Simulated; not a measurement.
# Electron bands of CdBr₂

A single layer of CdBr₂ with a hexagonal cell, 3.2 Å from its lowest to its highest nuclei, with a = 3.915 Å in the plane. The bands below were computed with PBEsol (a plane-wave cutoff of 420 eV and 6 × 6 × 1 k-points). Dots are the computed points. Zero is the top of the valence band.

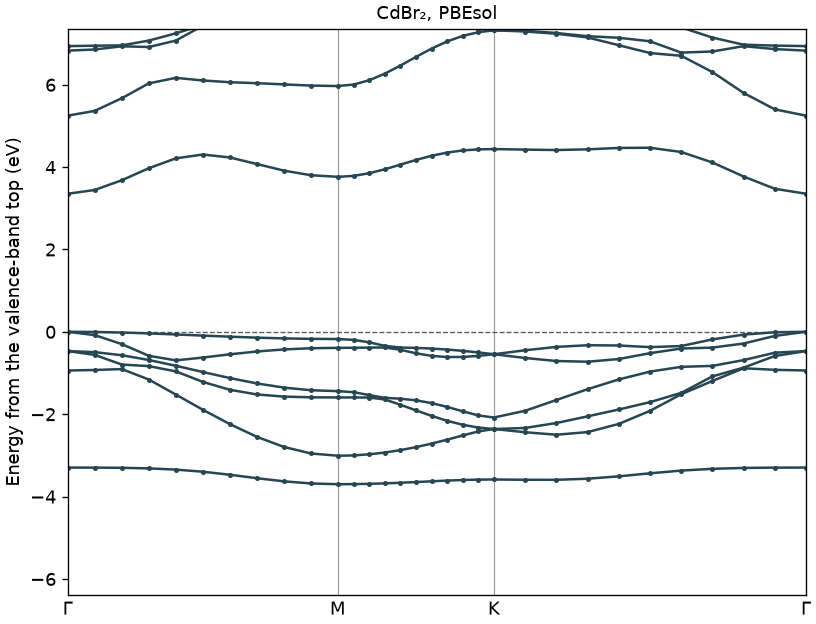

Both band edges lie at Γ on this path. The smallest gap on the path, 3.35 eV, is a vertical one to within 0.01 eV. The top valence bands (5 of them) reach down to −3.0 eV. A gap of 0.3 eV parts them from the next set. PBEsol as a rule gives too small a gap, so the measured one is probably larger. The run leaves out spin–orbit coupling, which splits some of these bands by up to a few tenths of an eV.

The run (SCF and bands, PBEsol, CdBr2, 3 atoms, k-mesh 6×6×1, cutoff 420 eV) took 2.7 s on 4 threads of Arm Neoverse V2, shared host.
